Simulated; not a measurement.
# Electron bands of HfS₂

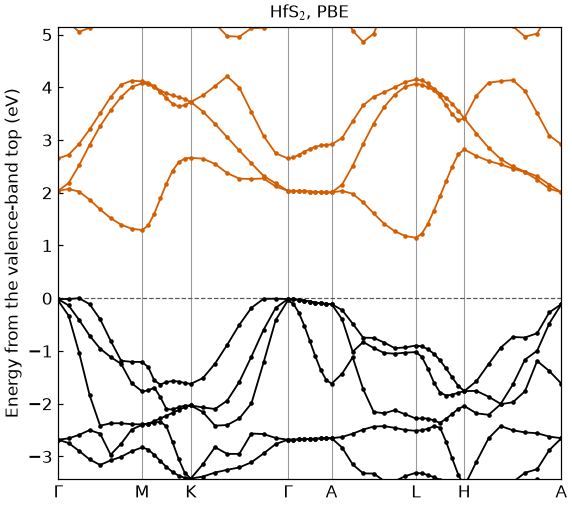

HfS₂ in the trigonal space group P3̄m1; a = 3.640 Å and c = 6.056 Å. These bands were taken from a PBE calculation by the program (a plane-wave cutoff of 420 eV and 9 × 9 × 6 k-points). Dots are the computed points. Zero is the top of the valence band.

On the lines shown, the highest filled state is between Γ and M (about 25 % of the way from Γ), the lowest empty one at L. That makes an indirect gap of 1.15 eV. Vertical transitions start at 1.98 eV, between Γ and M (about 38 % of the way from Γ). Another maximum, between Γ and K (about 13 % of the way from Γ), lies only 9 meV lower. PBE as a rule gives too small a gap, so the measured one is probably larger. Spin–orbit coupling is left out; with Hf in the crystal it would split and shift some of these bands, gaps included.

Wall times of the underlying runs (PBE, HfS2, 3 atoms, k-mesh 9×9×6, cutoff 420 eV), all on 4 threads of Arm Neoverse V2, shared host:

| run | dense mesh | wall time |
| --- | --- | --- |
| relaxation of atoms | – | 5.1 s |
| SCF, dense-mesh levels and bands, from a saved state | 12×12×6 | 3.7 s |
